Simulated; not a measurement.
## SiCO4 (model structure): second-harmonic generation and kin

Aim: the second-order susceptibility of SiCO4 (model structure), which has no centre of inversion. The structure is a model built here, which may or may not match a known phase. It was built so: 1 of the 2 C atoms of the cell replaced by Si in the I-42d structure of CO2.

Calculated with an electronic-structure code; DFT, PBE, plane-wave PAW, default files, scalar-relativistic, independent-particle optical response without local fields.

### Step 1. Starting point

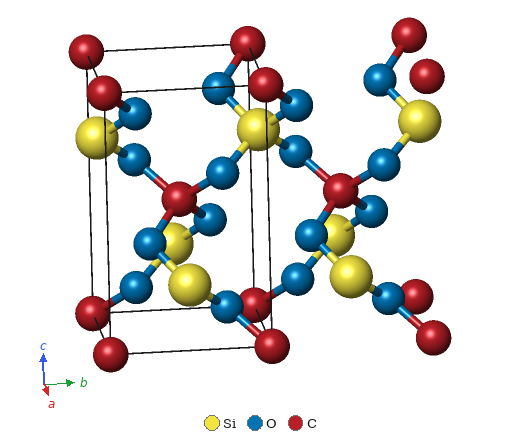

The starting structure, seen slightly off an axis (silicon yellow, oxygen blue, carbon red). 1×2×1 cells are drawn. This picture shows the conventional cell, with its axes. Bonds to atoms that aren't drawn are left out. Some periodic images of atoms are drawn too.

As a file:

```cif
data_structure
_symmetry_space_group_name_H-M 'P 1'
_symmetry_Int_Tables_number 1
_cell_length_a 4.1752
_cell_length_b 4.1752
_cell_length_c 4.1752
_cell_angle_alpha 125.541
_cell_angle_beta 125.541
_cell_angle_gamma 80.643
_cell_volume 46.47
loop_
_atom_site_label
_atom_site_type_symbol
_atom_site_fract_x
_atom_site_fract_y
_atom_site_fract_z
_atom_site_occupancy
Si1 Si 0.75000 0.25000 0.50000 1
O2 O 0.08900 0.62500 0.96400 1
O3 O 0.87500 0.91100 0.53600 1
O4 O 0.66100 0.12500 0.03600 1
O5 O 0.37500 0.33900 0.46400 1
C6 C 0.00000 0.00000 0.00000 1
```

### Step 2. Relaxation

The structure was built or cut out here, so it is relaxed before any spectrum is computed.

This step: DFT, PBE, plane-wave PAW, default files, scalar-relativistic, relaxation.

Input file input.yaml:

```yaml
crystal:
  lattice:
    - [-1.9103732, 1.9103732, 3.18327404]
    - [1.9103732, -1.9103732, 3.18327404]
    - [1.9103732, 1.9103732, -3.18327404]
  atoms:
    - { symbol: Si, position: [0.75, 0.25, 0.5] }
    - { symbol: O, position: [0.089, 0.625, 0.964] }
    - { symbol: O, position: [0.875, 0.911, 0.536] }
    - { symbol: O, position: [0.661, 0.125, 0.036] }
    - { symbol: O, position: [0.375, 0.339, 0.464] }
    - { symbol: C, position: [0.0, 0.0, 0.0] }
kpoints:
  mp_grid: { grid: [8, 8, 8] }
scf:
  occupations: { method: fermi_dirac, width: 0.05 }
hamiltonian:
  xc: pbe
  pseudopotentials: { kind: paw }
output:
  forces: true
  stress: true
relax:
  f_tol: 0.02
  max_steps: 50
  cell: {}
```

Run with:

```console
dft run input.yaml --threads 2 --pin off --max-ram 5120MiB --backend cpu --events-out ev --progress --plain --runs-dir out
```

Numbers of over 12 decimals in the logs are rounded to 6 here.

What it wrote:

```text
Engine: dft, x86_64-unknown-linux-gnu
Pseudopotentials: kind: paw
Pseudopotential: Si, paw, valence charge 4, recommended cutoff 420 eV (normal), Si.paw
Pseudopotential: O, paw, valence charge 6, recommended cutoff 420 eV (normal), O.paw
Pseudopotential: C, paw, valence charge 4, recommended cutoff 420 eV (normal), C.paw
Functional definition: PBE
  parameter kappa = 0.804
[...]
- [2.214568, -2.214568, 3.300913]
    - [2.214568, 2.214568, -3.300913]
  atoms:
    - { symbol: Si, position: [0.75, 0.250000, 0.5] }
    - { symbol: O, position: [0.022457, 0.662749, 0.921731] }
    - { symbol: O, position: [0.899274, 0.977543, 0.640292] }
    - { symbol: O, position: [0.741019, 0.100726, 0.078269] }
    - { symbol: O, position: [0.337251, 0.258981, 0.359708] }
    - { symbol: C, position: [-1.4387708855579188e-18, -3.4419836828479226e-19, -1.1134903247550288e-18] }
[key lines of the parts left out:]
SCF converged after 5 iterations
Free energy (F): -3157.382746 eV
Fermi energy:    6.285762 eV
P = ⅓ Tr σ = 0.0050 GPa (0.050 kbar)
```

The job ended after 23 s (2 threads of AMD EPYC 9R45, shared host; peak memory 0.52 GiB; 45 s of CPU time).

Relaxation path:

```csv
step,energy less that of the first step (eV),largest force component (eV/Å),pressure (GPa),volume (Å³)
1,0.0000,7.4087,55.03,46.47
2,-3.0515,3.5800,18.98,52.52
3,-3.3694,3.4175,19.83,57.18
4,-3.9570,0.7426,-2.62,59.54
5,-3.9938,0.2885,-1.27,59.12
6,-4.0004,0.0064,-0.02,59.07
7,-4.0006,0.0020,0.03,59.04
8,-4.0006,0.0030,-0.01,59.05
9*,-4.2773,0.0260,5.87,59.05
10,-4.3457,0.0119,3.09,61.50
11,-4.3522,0.0080,0.20,64.02
12,-4.3511,0.0070,-0.02,64.18
13,-4.3502,0.1065,0.51,64.18
14,-4.3509,0.0026,0.00,64.20
15*,-4.3989,0.0046,0.32,64.20
16,-4.3990,0.0067,0.02,64.64
17*,-4.4013,0.0069,0.03,64.64
18,-4.4009,0.0003,0.00,64.75
19*,-4.4015,0.0003,0.00,64.75
```

Relaxation steps marked * repeat the geometry before them on a plane-wave basis chosen anew for their cell, so energy and pressure can jump there. Relaxation step 13 was tried and not accepted.

Forces are held to the 4 operations that the run works with; a distortion that breaks them can't arise in this run.

```csv
cell as run,before,after,change
a (Å),4.175,4.550,+9.0 %
b (Å),4.175,4.550,+9.0 %
c (Å),4.175,4.550,+9.0 %
α (°),125.54,121.75,-3.0 %
β (°),125.54,121.75,-3.0 %
γ (°),80.64,86.99,+7.9 %
volume (Å³/atom),7.74,10.79,+39.3 %
```

The atoms that moved most (Å, as changes of fractional coordinates times the final cell):

```csv
atom,dx,dy,dz,length
O4,-0.137,0.325,0.044,0.355
O3,0.325,0.137,-0.044,0.355
O2,0.137,-0.325,0.044,0.355
O5,-0.325,-0.137,-0.044,0.355
```

Final coordinates:

```cif
data_structure
_symmetry_space_group_name_H-M 'P 1'
_symmetry_Int_Tables_number 1
_cell_length_a 4.5502
_cell_length_b 4.5502
_cell_length_c 4.5502
_cell_angle_alpha 121.753
_cell_angle_beta 121.753
_cell_angle_gamma 86.989
_cell_volume 64.75
loop_
_atom_site_label
_atom_site_type_symbol
_atom_site_fract_x
_atom_site_fract_y
_atom_site_fract_z
_atom_site_occupancy
Si1 Si 0.75000 0.25000 0.50000 1
O2 O 0.02246 0.66275 0.92173 1
O3 O 0.89927 0.97754 0.64029 1
O4 O 0.74102 0.10073 0.07827 1
O5 O 0.33725 0.25898 0.35971 1
C6 C 0.00000 0.00000 0.00000 1
```

The relaxation ends with a largest force component of 2.8e-4 eV/Å and a pressure of 0.00 GPa.

### Step 3. Ground state and bands

First the ground state: is it a metal or has it a gap?

This step: DFT, PBE, plane-wave PAW, default files, scalar-relativistic, ground state.

Input file input.yaml:

```yaml
crystal:
  lattice:
    - [-2.21456781, 2.21456781, 3.3009129476]
    - [2.21456781, -2.21456781, 3.3009129476]
    - [2.21456781, 2.21456781, -3.3009129476]
  atoms:
    - { symbol: Si, position: [0.75, 0.25, 0.5] }
    - { symbol: O, position: [0.0224568369, 0.6627492716, 0.9217305169] }
    - { symbol: O, position: [0.89927368, 0.9775431631, 0.6402924347] }
    - { symbol: O, position: [0.7410187547, 0.10072632, 0.0782694831] }
    - { symbol: O, position: [0.3372507284, 0.2589812453, 0.3597075653] }
    - { symbol: C, position: [0.0, 0.0, 0.0] }
kpoints:
  mp_grid: { grid: [7, 7, 7] }
  band_path:
    path:
      - [[0.0, 0.0, 0.0], [0.0, 0.0, 0.5], [-0.22505042, 0.22505042, 0.5], [-0.36252521, 0.36252521, 0.36252521], [0.0, 0.0, 0.0], [0.5, 0.5, -0.5], [0.36252521, 0.63747479, -0.36252521], [0.0, 0.5, 0.0], [0.25, 0.25, 0.25], [0.5, 0.5, -0.22505042], [0.5, 0.5, -0.5]]
      - [[0.0, 0.0, 0.5], [0.25, 0.25, 0.25]]
    npoints: 6
scf:
  occupations: { method: fermi_dirac, width: 0.05 }
  n_extra_bands: 10
hamiltonian:
  xc: pbe
  pseudopotentials: { kind: paw }
output:
  forces: true
  stress: true
  populations: true
  write_bands: true
```

What it wrote:

```text
[...]
Crystal: 6 atoms, lattice volume = 64.755 Å³
Basis set: ecut = 420 eV, 1267 PW (Γ), exchange–correlation on 64×64×64 points (8 copies of the dense FFT grid, shifted against one another)
Bands: 26, of which v1, the nominal top of the filled ones, is band 16 counted from 1 (15 counted from 0)
[...]
k-points: 52 of 343 (time reversal used)
[...]
SCF 1 converged in 7 iterations: F = -3157.382694 eV  dr2 = 3.82e-9
[...]
SCF converged after 7 iterations
Free energy (F): -3157.382694 eV
[...]
Fermi energy:    6.276458 eV
[...]
```

Run time: 2.4 s. Hardware: 2 threads; peak memory 0.46 GiB; 4.7 s of CPU time.

This step gave:

| Property | Result |
| --- | --- |
| free energy | -3157.3827 eV |
| Fermi energy | 6.276 eV |
| gap by band count | 6.909 eV |
| electrons | 32 |
| symmetry operations | 4 |
| pressure | 0.004632 GPa |
| gap on the k-mesh | 6.909 eV |
| volume | 64.75 Å³ |
| gap on the path | 6.889 eV |
| least direct gap on the path | 7.172 eV |

There is a gap, 6.89 eV on the path. The cell is left with a pressure of 0.0 GPa after its relaxation.

### Step 4. Spectrum

The spectrum is a sum over vertical transitions between filled and empty bands at the fixed density, so many empty bands are needed.

This step: DFT, PBE, plane-wave PAW, default files, scalar-relativistic, independent-particle optical response without local fields.

input.yaml, the sections that differ from step 3:

```yaml
kpoints:
  mp_grid: { grid: [7, 7, 7] }
scf:
  occupations: { method: fixed }
output:
  optics:
    e_range: [0, 25]
    de: 0.05
    sigma: 0.1
    nscf_kmesh: { grid: [8, 8, 8] }
    bands: auto
# crystal, hamiltonian: as in step 3
```

What it wrote:

```text
[...]
Crystal: 6 atoms, lattice volume = 64.755 Å³
Basis set: ecut = 420 eV, 1267 PW (Γ)
Bands: 22, of which v1, the nominal top of the filled ones, is band 16 counted from 1 (15 counted from 0)
Symmetry: 4 space group operations
[...]
k-points: 52 of 343 (time reversal used)
[...]
SCF iter   1: F=—  HF=-3157.380928 eV  |F-HF|=—  |Δ(HF+E_count)|=         —  Δρ=3.78e-3  dr2=4.61e-3  ethr=1.77e-3  ⟨swp⟩=5.0  Hψ=5299  notcnv=0  defer=205
[...]
SCF iter   9: F=-3157.382813 eV  HF=-3157.382813 eV  |F-HF|=0.00e0  |Δ(HF+E_count)|=  1.01e-10  Δρ=4.67e-8  dr2=9.24e-13  ethr=1.00e-12  ⟨swp⟩=10.5  Hψ=4936  notcnv=0
SCF 1 converged in 9 iterations: F = -3157.382813 eV  dr2 = 9.24e-13
[...]
NSCF: frozen V_eff on 78 k-points
[...]
output.optics: what the bands over the 73 summed would add to eps1, eps2 and the energy-loss function is held between a lower and an upper bound (5 Lanczos steps). eps1, eps2 and their loss function (loss_summed_bands) are given on every row as the summed bands alone make them. Along an axis, on a row where the two bounds hold the loss function to about 1 % of the greater of itself and 0.5 % of |1/eps|, its cell (loss_completed) is given, with the completed eps1 and eps2 that it is formed of (a cell that is left empty reads nan in the table and null in the record). The two bounds hold it so along every axis on all 501 rows up to 25.000 eV. [rest of the remark cut]
SCF converged after 9 iterations
Free energy (F): -3157.382813 eV
[...]
Internal energy: -3157.382813 eV  (E = F + TS)
E sigma→0 (E₀):  -3157.382813 eV
Fermi energy:    2.732011 eV
[...]
--- Band table (eV; the first three rows and the last of 52) ---
  k-point 0: bands = [... 12 lower, 1.6076, 1.7955, 2.4683, 2.4683, 9.6406, 11.1382, 12.9272, 12.9272, ... 2 higher]
  k-point 1: bands = [... 12 lower, 1.5712, 1.6899, 2.4793, 2.5063, 10.1376, 11.3075, 12.5593, 12.9981, ... 2 higher]
  k-point 2: bands = [... 12 lower, 1.5211, 1.9314, 2.5122, 2.5795, 11.0932, 11.5106, 12.0872, 13.4267, ... 2 higher]
  k-point 51: bands = [... 12 lower, 1.0344, 1.5971, 2.7057, 2.7131, 11.7941, 11.9776, 12.2711, 12.4857, ... 2 higher]
```

It took 23 s on 2 threads; peak memory 1.4 GiB; 46 s of CPU time.

The column dr2 measures how far the density is from self-consistency, as an energy; F and HF (Harris–Foulkes) agree once it is small.

Numbers from this step:

```
electronic dielectric constant ε∞, mean over x, y and z (by symmetry where fewer were run) : 2.821
absorption onset, first axis (α over 10⁴ cm⁻¹, or the direct gap if that lies higher)      : 7.840 eV
main peak of Im epsilon, first axis                                                        : 9.233 eV
least direct gap on the mesh                                                               : 7.172 eV
bands summed                                                                               : 73
spectra valid up to                                                                        : 48.55 eV
program's estimate of the k-sum error in Im epsilon                                        : 0.11 %
electrons in the f-sum                                                                     : 24.10
```

The Im ε has structure finer than the step of the table below, so its rows give means over 2 eV, whole bins alone (the curve runs from 0 to 25 eV). Peaks (eV: height): E ∥ x or y 9.2: 5.22, 12.4: 2.95, 15.3: 4.30, 16.1: 3.51, 16.9: 3.39, 17.9: 2.59; E ∥ z 9.3: 5.98, 11.1: 4.21, 15.4: 4.28, 18.0: 2.69.

Table of Im ε by photon energy; means over each step:

```csv
photon energy (eV),E ∥ x or y,E ∥ z
6,0,0
8,0.946,0.895
10,3.89,3.73
12,2.37,2.62
14,2.48,1.67
16,3.08,2.54
18,1.92,2.12
20,1.18,1.58
22,0.805,0.824
24,0.740,0.758
```

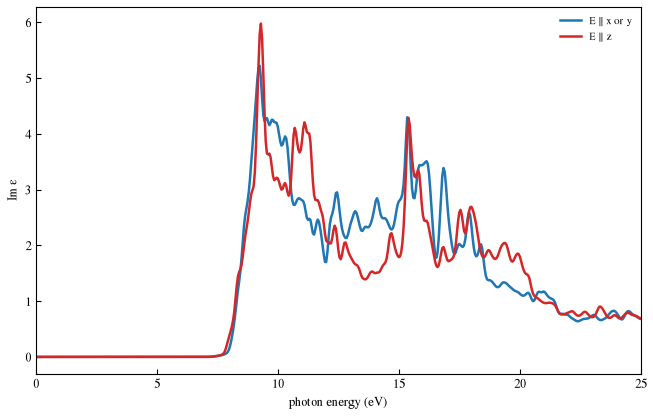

Im ε, plotted against photon energy.

### Step 5. Second-order susceptibility

Perturbation theory gives the static χ(2) as a third derivative of the energy, with local fields and without empty bands; it vanishes with a centre of inversion.

This step: DFT, PBE, plane-wave PAW, default files, scalar-relativistic, static second-order response by perturbation theory.

input.yaml: that of step 4 with these lines changed.

```diff
@@ -19,8 +19,3 @@
   pseudopotentials: { kind: paw }
-output:
-  optics:
-    e_range: [0, 25]
-    de: 0.05
-    sigma: 0.1
-    nscf_kmesh: { grid: [8, 8, 8] }
-    bands: auto
+dielectric:
+  raman: true
```

What it wrote:

```text
[...]
Crystal: 6 atoms, lattice volume = 64.755 Å³
Basis set: ecut = 420 eV, 1267 PW (Γ), exchange–correlation on 64×64×64 points (8 copies of the dense FFT grid, shifted against one another)
Bands: 22, of which v1, the nominal top of the filled ones, is band 16 counted from 1 (15 counted from 0)
[...]
k-points: 172 of 343 (irreducible under 1 space group operation, time reversal used)
[...]
SCF 1 converged in 8 iterations: F = -3157.382694 eV  dr2 = 2.76e-11
[...]
DFPT response loops at Γ: preconditioner auto → none (the input reference at scf.mixing.eps_inf says where Resta's filter doesn't serve); β = 0.50; Broyden in place of MSR1
[...]
Bands: 17, of which v1, the nominal top of the filled ones, is band 16 counted from 1 (15 counted from 0)
k-points: 76 of 512 (time reversal used)
[...]
SCF 1 converged in 7 iterations: F = -3157.382131 eV  dr2 = 3.09e-12
[...]
SCF converged after 8 iterations
Free energy (F): -3157.382694 eV
[...]
Fermi energy:    2.731994 eV
[...]
ε∞ (high-frequency dielectric tensor):
[...]
```

Elapsed: 2.1 min, on 2 threads; peak memory 1.4 GiB; 4.2 min of CPU time.

Read-outs, printed or worked out from the files:

| Property | Result |
| --- | --- |
| largest chi(2) component at low energy | 2.792 pm/V |

Static second-order susceptibility; symmetry ties some of these components together. Chi2, by row:

```csv
component,χ(2) (pm/V),d (pm/V)
xxz,0.26,0.13
xyz,2.79,1.4
yyz,-0.26,-0.13
```

### Step 6. Summary of results

```
gap on the path                                                                                                    : 6.89 eV
least direct gap on the path                                                                                       : 7.17 eV
electronic dielectric constant ε∞, mean over x, y and z (by symmetry where fewer were run) (independent particles) : 2.82
absorption onset, first axis (α over 10⁴ cm⁻¹, or the direct gap if that lies higher)                              : 7.84 eV
main peak of Im epsilon, first axis                                                                                : 9.23 eV
largest chi(2) component at low energy (second-order susceptibility)                                               : 2.79 pm/V
```

In words: The largest component at low energy is 2.79 pm/V. In the base spectrum excitons and phonon-assisted transitions are missing, and so are local fields; PBE gaps are as a rule too small, which pulls the onset down and ε∞ up. In the base run ε includes the program's bounded estimate of what the bands above those summed add. The cell grew by 39 % in the relaxation, which can come from the guessed start or, where layers or molecules are weakly bound, from the missing dispersion term; a larger cell lowers ε.

[Logs are printed without paths, hosts, clocks, repeated set-up lines and the standing remarks that a program may print on its own settings, such as how far it seeks lower states.]

[Hosts, paths, dates, database ids (printed as entryN), source tags and the programs' standing remarks are cut or masked in the printed files.]
